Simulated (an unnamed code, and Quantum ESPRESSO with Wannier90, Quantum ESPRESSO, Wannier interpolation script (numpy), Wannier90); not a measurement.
**PbSe in the unnamed code and in Quantum ESPRESSO with Wannier90**

The same cell of PbSe goes through two programs. Which numbers are robust?

Method: PBE, plane waves, spinors with spin–orbit coupling; Wannier interpolation, in the unnamed code, and Quantum ESPRESSO with Wannier90.

### 1. Starting point

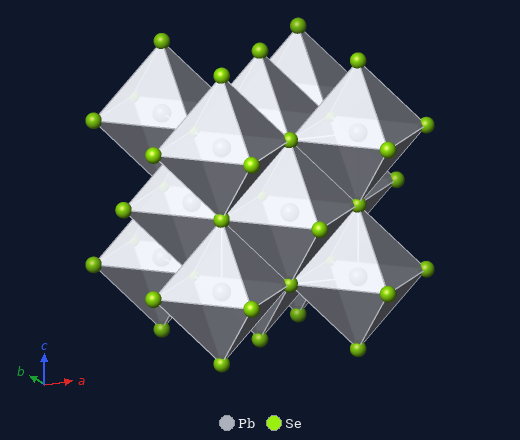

Start, viewed slightly off an axis; lead light grey, selenium green. This picture shows the conventional cell, with its axes. Some periodic images of atoms are drawn too.

The cell is taken from the Crystallography Open Database. 

### 2. The state with spin–orbit coupling, the unnamed code

A spin Hall current needs spin–orbit coupling here, so the states are spinors from the start. The run fixes the density and the energy scale for the windows of the Wannier step. A path through the zone is solved too, as a test for the model.

File input.yaml:

```yaml
crystal:
  lattice:
    - [0.0, 3.06065, 3.06065]
    - [3.06065, 0.0, 3.06065]
    - [3.06065, 3.06065, 0.0]
  atoms:
    - { symbol: Pb, position: [0.0, 0.0, 0.0] }
    - { symbol: Se, position: [0.5, 0.5, 0.5] }
kpoints:
  mp_grid: { grid: [6, 6, 6] }
  band_path:
    path:
      - [0.0, 0.0, 0.0]
      - [0.5, 0.0, 0.5]
      - [0.625, 0.25, 0.625]
      - [0.375, 0.375, 0.75]
      - [0.0, 0.0, 0.0]
      - [0.5, 0.5, 0.5]
    npoints: 15
scf:
  occupations: { method: fermi_dirac, width: 0.05 }
  n_extra_bands: 8
  max_iter: 120
hamiltonian:
  xc: pbe
  pseudopotentials: { kind: nc_fr }
magnetization:
  noncollinear: true
  spin_orbit: true
basis:
  ecutwfc: 940.0
output:
  write_bands: true
  eigenvalues: true
checkpoint:
  write: ck
```

Launch:

```bash
$ dft run input.yaml --threads 2 --pin off --max-ram 6144MiB --backend cpu --events-out ev --progress --plain --runs-dir out
```

Numbers of over 12 decimals in the logs are rounded to 6 here.

What it wrote:

```text
Warning: basis.ecutwfc = 940 eV is below the records' recommended 1170.089609 eV, and the density's cutoff is lower with it unless basis.ecutrho_ratio is high enough to keep the records' density cutoff: compare with a run at a higher cutoff
scf.n_extra_bands = 8 over 30 filled bands (N_el = 30.0): the run solves 38 bands
Engine: dft, aarch64-unknown-linux-gnu
Pseudopotentials: kind: nc_fr
[...]
k-point 0: bands = [... 26 lower, 7.7529, 7.7529, 7.7529, 7.7529, 12.5448, 12.5448, 14.9068, 14.9068, ... 4 higher]
  k-point 1: bands = [... 26 lower, 7.8083, 7.8083, 8.1099, 8.1099, 11.6571, 11.6571, 13.2722, 13.2722, ... 4 higher]
  k-point 2: bands = [... 26 lower, 7.9600, 7.9600, 8.7788, 8.7788, 10.2926, 10.2926, 11.5828, 11.5828, ... 4 higher]
  k-point 15: bands = [... 26 lower, 5.6349, 5.6349, 7.8117, 7.8117, 12.1518, 12.1518, 13.9083, 13.9083, ... 4 higher]
[key lines of the parts left out:]
SCF converged after 7 iterations
Magnetization: |M| = 0.0000 μB,  M = (+0.0000, +0.0000, +0.0000) μB
Free energy (F): -5210.496960 eV
Fermi energy:    9.393974 eV
```

It took 33 s on 2 threads of Arm Neoverse V1, shared host; peak memory 0.74 GiB; 65 s of CPU time.

Read from the output:

| Property | Result |
| --- | --- |
| Fermi energy | 9.394 eV |
| gap, the smaller of mesh and path | 0.194 eV |

The run, held to time reversal, converged; its Fermi energy lies at 9.39 eV on this program's zero.

The cutoff lies under the one recommended for these potentials, to save time; total energies need not be converged at it.

### 3. The Wannier set

The dense sums are done on a tight-binding model made from this coarse mesh. The frozen window covers the Fermi energy, where the model has to be best; the outer window reaches high to give the trial orbitals states to project on.

Trial orbitals: Pb 6s, Pb 6p, Se 4s and Se 4p (16 spinor functions). The windows are counted from the Fermi energy of the run before: outer to 11.2 eV above it, frozen to 2.0 eV.

input.yaml, the sections that differ from step 2:

```yaml
kpoints:
  mp_grid: { grid: [6, 6, 6] }
checkpoint:
  read: ck
  post_process_only: true
output:
  wannier:
    kmesh: [4, 4, 4]
    projections:
      - { species: Pb, l: s, shell: 6 }
      - { species: Pb, l: p, shell: 6 }
      - { species: Se, l: s, shell: 4 }
      - { species: Se, l: p, shell: 4 }
    seedname: w
    disentanglement: { window: [-4.31, 20.65], frozen_window: [-4.31, 11.38] }
# crystal, scf, hamiltonian, magnetization, basis: as in step 2
```

What it wrote:

```text
[...]
Crystal: 2 atoms, lattice volume = 57.342 Å³
Basis set: ecut = 940 eV, 3719 PW (Γ)
Bands: 38, of which v1, the nominal top of the filled ones, is band 30 counted from 1 (29 counted from 0)
Symmetry: 48 space group operations + 48 with time reversal
[...]
k-points: 16 of 216
Projection manifold: j_resolved (fully-relativistic pseudo-atomic orbitals)
[...]
--- Band table (eV; the first three rows and the last of 16) ---
  k-point 0: bands = [... 26 lower, 7.7529, 7.7529, 7.7529, 7.7529, 12.5448, 12.5448, 14.9068, 14.9068, ... 4 higher]
  k-point 1: bands = [... 26 lower, 7.8083, 7.8083, 8.1099, 8.1099, 11.6571, 11.6571, 13.2722, 13.2722, ... 4 higher]
  k-point 2: bands = [... 26 lower, 7.9600, 7.9600, 8.7788, 8.7788, 10.2926, 10.2926, 11.5828, 11.5828, ... 4 higher]
  k-point 15: bands = [... 26 lower, 5.6349, 5.6349, 7.8117, 7.8117, 12.1518, 12.1518, 13.9083, 13.9083, ... 4 higher]
[key lines of the parts left out:]
Magnetization: |M| = 0.0000 μB,  M = (+0.0000, +0.0000, +0.0000) μB
Free energy (F): -5210.496960 eV
Fermi energy:    9.393974 eV
```

It took 53 s on 2 threads; peak memory 0.81 GiB.

The run warns that some states missed the solver's threshold; the test on the path below shows whether that reached the model.

The run wrote the overlaps, projections and energies for the next step.

### 4. Sums over the zone

Now the model is summed over the zone. Several meshes show the convergence; the finer ones use the symmetry of the state to skip equivalent points.

A script picks the subspace from the projections, lowers the spread by a short descent, and takes spin and orbital operators from the orthonormalised projections. Pairs of states closer than 0.02 eV are damped in the spin and orbital sums (the key broadening serves the optics alone). Meshes are rounded to multiples of the Wannier mesh, and the results are averaged over the point group, which imposes its zeros and equalities. The tops of the windows are set anew from the energies on the Wannier mesh. 

File berry.in:

```
seed = w
model = projections
fermi_energy = 9.39394
temperature = 300
threads = 2
meshes = 28 28 28  60 60 60  88 88 88
reduce_mesh = true
outer_window = -4.31 18.52
frozen_window = -4.31 11.63
subspace_iterations = 15
spread_steps = 150
start = atomic
broadening = 0.2
bands_file = bands.tsv
path = 0 0 0  0.5 0 0.5  0.625 0.25 0.625  0.375 0.375 0.75  0 0 0  0.5 0.5 0.5
check_window = 1.6
```

Launch:

```bash
$ python berry.py berry.in
```

What it wrote:

```text
Wannier interpolation of Berry-phase quantities

 bands 50, functions 16, k-points 64 (4 4 4), neighbours 8
 states in the outer window: 18 to 26; frozen: 10 to 14
 subspace: Omega_I = 23.0863 A^2 after 7 iterations; least singular value of the projections 5.64e-01; spread descent 14 steps; share on the trial orbitals 0.9993
 total spread 33.0487 A^2
   n      centre (A)                     spread (A^2)
   1    0.0000    0.0000    0.0000     1.5173
   2    0.0000    0.0000    0.0000     1.5173
   3    0.0000    0.0000    0.0000     2.8651
   4    0.0000    0.0000    0.0000     2.8651
   5    0.0000    0.0000    0.0000     2.8652
   6    0.0000    0.0000    0.0000     2.8652
[...]
sums are averaged over 96 operations of the point group (48 with time reversal)

 bands on the path within 1.6 eV of the Fermi level: miss against the run's own, r.m.s. 15.0 meV, largest 42 meV (310 levels)
 model ready after 1 s

 anomalous Hall conductivity at the Fermi level (S/cm)
   mesh            T = 0: yz          zx          xy    |  T: yz          zx          xy       seconds   points summed
   28   28   28          0.0         0.0         0.0  |         0.0         0.0         0.0       7.3     21952
   60   60   60          0.0         0.0         0.0  |         0.0         0.0         0.0       2.7      7680
   88   88   88          0.0         0.0         0.0  |         0.0         0.0         0.0       7.0     20992
 mesh 28 28 28: spin Hall z:xy x:yz y:zx     238.4     238.4     238.4; orbital      -8.1      -8.1      -8.1; Nernst   0.000   0.000   0.000
 mesh 60 60 60: spin Hall z:xy x:yz y:zx     238.9     238.9     238.9; orbital      -8.4      -8.4      -8.4; Nernst   0.000   0.000   0.000
 mesh 88 88 88: spin Hall z:xy x:yz y:zx     238.9     238.9     238.9; orbital      -8.4      -8.4      -8.4; Nernst   0.000   0.000   0.000
 largest part removed by the averaging on the shifted mesh 28 28 28 (noise of model and mesh): ahc 0, shc 1, ohc 1

 at the Fermi level, T = 300 K: states below 10.000, density of states 0.001 /eV a cell
[...]
plasma energies xx yy zz (eV):    0.053    0.053    0.053
[...]
spin Hall conductivity ((hbar/e) S/cm); rows current, columns field
   x         0.0        0.0        0.0
             0.0        0.0      238.9
             0.0     -238.9        0.0
   y         0.0        0.0     -238.9
             0.0        0.0        0.0
           238.9        0.0        0.0
   z         0.0      238.9        0.0
          -238.9        0.0        0.0
             0.0        0.0        0.0
 orbital (atom-centred) Hall conductivity ((hbar/e) S/cm); rows current, columns field
   x         0.0        0.0        0.0
             0.0        0.0       -8.4
             0.0        8.4        0.0
   y         0.0        0.0        8.4
             0.0        0.0        0.0
            -8.4        0.0        0.0
   z         0.0       -8.4        0.0
             8.4        0.0        0.0
             0.0        0.0        0.0
[...]
done after 18 s
```

It took 18 s on 2 threads; peak memory 0.15 GiB; 35 s of CPU time.

The model follows the run's bands within 1.6 eV of the Fermi energy to 15 meV r.m.s. and 42 meV at worst, inside the 50 and 400 meV that were set as limits.

On the meshes from coarse to fine the spin Hall component z:xy at 300 K reads 238, 239 and 239 (hbar/e) S/cm. The last step changes it by under 1 %, so at the Fermi energy the sum has settled for this model.

T = 300 K, mesh [88, 88, 88]. Spin Hall conductivity, z:xy = x:yz = y:zx against shift of the Fermi energy, zero at the neutral filling:

| shift of the Fermi energy (eV) | spin Hall conductivity, z:xy = x:yz = y:zx ((hbar/e) S/cm) |
| --- | --- |
| -1.4 | 358 |
| -1.2 | 358 |
| -1.0 | 339 |
| -0.8 | 317 |
| -0.6 | 269 |
| -0.4 | 192 |
| -0.2 | 179 |
| 0.0 | 239 |
| 0.2 | 179 |
| 0.4 | 139 |
| 0.6 | 145 |
| 0.8 | 175 |
| 1.0 | 211 |
| 1.2 | 232 |
| 1.4 | 243 |

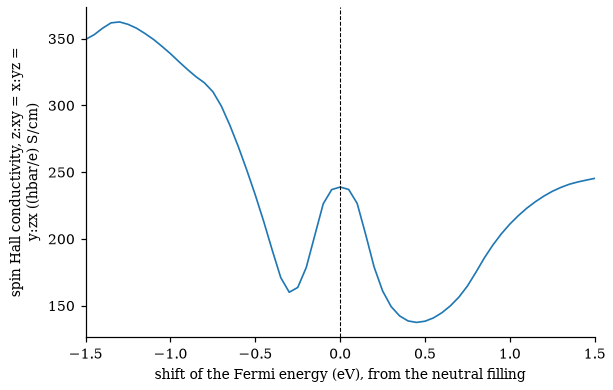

Spin Hall conductivity, z:xy = x:yz = y:zx, plotted against shift of the Fermi energy.

### 5. SCF on spinors, Quantum ESPRESSO

The second program starts from the same cell.

File scf.in:

```
&control
  calculation = 'scf', prefix = 'w', outdir = './tmp', pseudo_dir = './pseudo'
/
&system
  ibrav = 0, nat = 2, ntyp = 2
  ecutwfc = 73
  occupations = 'smearing', smearing = 'mv', degauss = 0.009996
  nbnd = 39
  noncolin = .true., lspinorb = .true.
/
&electrons
  conv_thr = 1e-09, mixing_beta = 0.7, mixing_mode = 'plain', electron_maxstep = 100
/
CELL_PARAMETERS angstrom
 0.00000000 3.06065000 3.06065000
 3.06065000 0.00000000 3.06065000
 3.06065000 3.06065000 0.00000000
ATOMIC_SPECIES
 Pb 1.0 Pb.upf
 Se 1.0 Se.upf
ATOMIC_POSITIONS crystal
 Pb 0.00000000 0.00000000 0.00000000
 Se 0.50000000 0.50000000 0.50000000
K_POINTS automatic
 6 6 6 0 0 0
```

Launch:

```bash
$ OMP_NUM_THREADS=1 mpirun -n 2 pw.x -nk 2 -in scf.in > scf.out
```

What it wrote:

```text
[excerpt: banner, timings and solver notes left out]
Program PWSCF v.7.5 starts
     bravais-lattice index     =            0
     lattice parameter (alat)  =       8.1795  a.u.
     unit-cell volume          =     386.9614 (a.u.)^3
     number of atoms/cell      =            2
     number of atomic types    =            2
     number of electrons       =        30.00
     number of Kohn-Sham states=           39
[...]
Called by electrons:
     Called by c_bands:
     Called by *egterg:
     Called by h_psi:
     General routines
     Parallel routines
=------------------------------------------------------------------------------=
   JOB DONE.
=------------------------------------------------------------------------------=
=------------------------------------------------------------------------------=
   JOB DONE.
=------------------------------------------------------------------------------=
[key lines of the parts left out:]
!    total energy              =    -382.97046672 Ry
the Fermi energy is     9.3974 ev
convergence has been achieved in   8 iterations
```

Numbers from this step:

```
Fermi energy : 9.397 eV
```

The run, held to time reversal, converged; its Fermi energy lies at 9.40 eV on this program's zero.

### 6. Non-self-consistent run

This interface needs every point of a uniform mesh, without symmetry, and many empty states for the outer window.

File nscf.in:

```
&control
  calculation = 'nscf', prefix = 'w', outdir = './tmp', pseudo_dir = './pseudo', verbosity = 'low'
/
&system
  ibrav = 0, nat = 2, ntyp = 2
  ecutwfc = 73
  occupations = 'smearing', smearing = 'mv', degauss = 0.009996
  nbnd = 46
  noncolin = .true., lspinorb = .true.
  nosym = .true., noinv = .true.
/
&electrons
  conv_thr = 1e-09, mixing_beta = 0.7, mixing_mode = 'plain', electron_maxstep = 100, diago_full_acc = .true.
/
CELL_PARAMETERS angstrom
 0.00000000 3.06065000 3.06065000
 3.06065000 0.00000000 3.06065000
 3.06065000 3.06065000 0.00000000
ATOMIC_SPECIES
 Pb 1.0 Pb.upf
 Se 1.0 Se.upf
ATOMIC_POSITIONS crystal
 Pb 0.00000000 0.00000000 0.00000000
 Se 0.50000000 0.50000000 0.50000000
K_POINTS crystal
64
 0.0000000000 0.0000000000 0.0000000000 0.01562500
 0.0000000000 0.0000000000 0.2500000000 0.01562500
 0.0000000000 0.0000000000 0.5000000000 0.01562500
 ... (the rest of the uniform mesh)
```

Launch:

```bash
$ OMP_NUM_THREADS=1 mpirun -n 2 pw.x -nk 2 -in nscf.in > nscf.out
```

What it wrote:

```text
[excerpt: banner, timings and solver notes left out]
[banner, memory and clock lines left out]
     bravais-lattice index     =            0
     lattice parameter (alat)  =       8.1795  a.u.
     unit-cell volume          =     386.9614 (a.u.)^3
     number of atoms/cell      =            2
     number of atomic types    =            2
     number of electrons       =        30.00
     number of Kohn-Sham states=           46
     kinetic-energy cutoff     =      73.0000  Ry
     charge density cutoff     =     292.0000  Ry
[...]
-37.5589 -37.5589  -8.7085  -8.7085  -8.7018  -8.7018  -6.1547  -6.1547
    -6.1345  -6.1345  -6.1328  -6.1328  -3.7274  -3.7274   1.9689   1.9689
     7.4363   7.4363   7.8756   7.8756   8.4466   8.4466  10.9426  10.9426
    12.3387  12.3387  12.9418  12.9418  16.0573  16.0573  17.2456  17.2456
    17.2675  17.2675  20.6198  20.6198  21.2634  21.2634
     the Fermi energy is     9.3974 ev
     (compare with:     9.3974 eV, computed in scf)
     XML data file, pseudopotentials, collected wavefunctions
```

### 7. Overlaps, projections and spin matrices

Overlaps between neighbouring points give spreads and the position operator; the spin matrices serve the spin current.

File pw2wan.in:

```
&inputpp
  outdir = './tmp', prefix = 'w', seedname = 'w'
  write_mmn = .true., write_amn = .true., write_spn = .true., spn_formatted = .true.
/
```

Launch:

```bash
$ OMP_NUM_THREADS=1 mpirun -n 2 pw2wannier90.x -in pw2wan.in > pw2wannier90.out
```

What it wrote:

```text
[excerpt: banner, timings and solver notes left out]
[banner, memory and clock lines left out]
     Reading nscf_save data
     ./tmp/w.save/
     IMPORTANT: XC functional enforced from input :
     Exchange-correlation= PBE
                           (   1   4   3   4   0   0   0)
     Any further DFT definition will be discarded
     Please, verify this is what you really want
     Reading collected, re-writing distributed wavefunctions
      Spin CASE ( non-collinear )
  Wannier mode is: standalone
  -----------------
  *** Reading nnkp
  -----------------
[...]
0.000000    0.000000    0.000000  1  1  1    1.000000
[... cut ...]
  *** Compute  A projections
  Number of local k points =       64
  AMN calculated
  ---------------
  *** Compute  M
  ---------------
  Number of local k points =       64
  MMN calculated
  ------------------
  *** Compute  Spin
  ------------------
  Number of local k points =       64
  SPIN calculated
  *** Orbital terms are not computed
  *** SHC terms are not computed
  ----------------
  *** Write bands
  ----------------
  *** Plot info is not printed
  *** Parity info is not printed
  ------------
  *** Stop pp
  ------------
     Internal routines:
     Internal routines:
```

### 8. Wannier90

The subspace is chosen for smoothness across the zone with the frozen states kept; with no localisation steps the functions are the projections of the trial orbitals on that subspace.

File w.win:

```
num_wann = 16
num_bands = 26
exclude_bands = 1-20
dis_win_max = 17.86
dis_froz_max = 11.63
dis_num_iter = 40
dis_conv_tol = 1e-7
dis_mix_ratio = 0.8
num_iter = 0
conv_tol = 1e-6
conv_window = 4
num_print_cycles = 50
guiding_centres = true
spinors = true
spn_formatted = true
write_u_matrices = true
begin projections
f=0.000000,0.000000,0.000000:s;p
f=0.500000,0.500000,0.500000:s;p
end projections
begin unit_cell_cart
ang
 0.00000000 3.06065000 3.06065000
 3.06065000 0.00000000 3.06065000
 3.06065000 3.06065000 0.00000000
end unit_cell_cart
begin atoms_frac
Pb 0.00000000 0.00000000 0.00000000
Se 0.50000000 0.50000000 0.50000000
end atoms_frac
mp_grid = 4 4 4
begin kpoints
 0.0000000000 0.0000000000 0.0000000000
 0.0000000000 0.0000000000 0.2500000000
 0.0000000000 0.0000000000 0.5000000000
 ... (the rest of the uniform mesh)
end kpoints
```

Launch:

```bash
$ OMP_NUM_THREADS=1 mpirun -n 2 wannier90.x w > wannier90.out
```

What it wrote:

```text
[excerpt: banners, tables of k-points and intermediate centres left out]
                                    SYSTEM
                                    ------
                              Lattice Vectors (Ang)
                    a_1     0.000000   3.060650   3.060650
                    a_2     3.060650   0.000000   3.060650
                    a_3     3.060650   3.060650   0.000000
                   Unit Cell Volume:      57.34176  (Ang^3)
                        Reciprocal-Space Vectors (Ang^-1)
                    b_1    -1.026446   1.026446   1.026446
[...]
 All done: wannier90 exiting
```

Numbers from this step:

- gauge-invariant spread: 23.09 Å²
- diagonal spread: 0.001298 Å²
- off-diagonal spread: 10.23 Å²
- total spread: 33.32 Å²

Interpolated by postw90 (geninterp) along a path through the zone, the model misses the run's bands near the Fermi energy by 11 meV r.m.s. (28 meV at most).

[end of part 1 of 2]

[Logs and program files are shortened in this print: banners, set-up blocks, solver, clock and traceback lines can be left out without a mark of their own.]

[Logs are printed without paths, hosts, clocks, repeated set-up lines and the standing remarks that a program may print on its own settings, such as how far it seeks lower states.]

[Hosts, paths, dates, database ids (printed as entryN), source tags and the programs' standing remarks are cut or masked in the printed files.]

[Where a cell is said to come from a database of computed structures, the database is the Materials Project.]

[Lattice constants of own cells that a recipe calls measured were typed without a cited source.]
